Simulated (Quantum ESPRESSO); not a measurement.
# Infrared lines of SrCl₂

SrCl₂ in the cubic space group Fm3̄m; a = 6.799 Å. The modes were computed with LDA in Quantum ESPRESSO (a plane-wave cutoff of 925 eV and 6 × 6 × 6 k-points), at the computed lattice constants. Each line is drawn with a width of 10 cm⁻¹, chosen for the plot; the lines are those of transverse modes, and the longitudinal ones of polar modes lie higher.

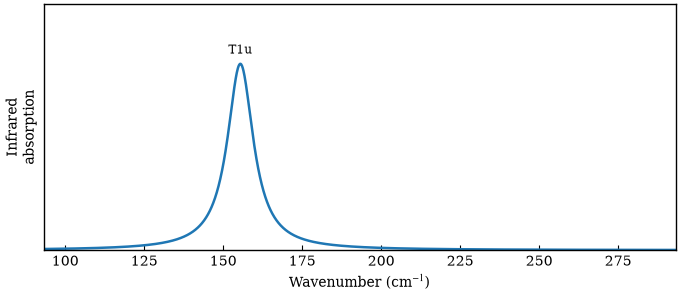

The primitive cell has three atoms, so there are 6 optical modes at the zone centre; they fall on two frequencies. Only the T1u mode at 155.4 cm⁻¹ shows in the infrared spectrum.

| frequency (cm⁻¹) | modes | symmetry | infrared (strongest = 100) |
| --- | --- | --- | --- |
| 155.4 | 3 | T1u | 100 |
| 191.6 | 3 | T2g | 0 |

Wall times in the study that this comes from, which may hold more runs than are used here (LDA, SrCl2, 3 atoms, k-mesh 6×6×6, cutoff 68 Ry), on shared hosts:

| program | run | hardware | wall time |
| --- | --- | --- | --- |
| Quantum ESPRESSO's pw.x | SCF | 4 MPI ranks of Intel Xeon at 2.50GHz (Skylake/Cascade Lake) | 15 s |
| Quantum ESPRESSO's ph.x | phonons by linear response | 4 MPI ranks of Intel Xeon at 2.50GHz (Skylake/Cascade Lake) | 5.1 min |
| Quantum ESPRESSO's dynmat.x | zone-centre modes, IR and Raman | 1 thread of Intel Xeon at 2.50GHz (Skylake/Cascade Lake) | 0.65 s |

Each time is that of one step. Some steps read the files of earlier runs, which need not all be listed here.

[This study's Quantum ESPRESSO runs used version 7.5.]
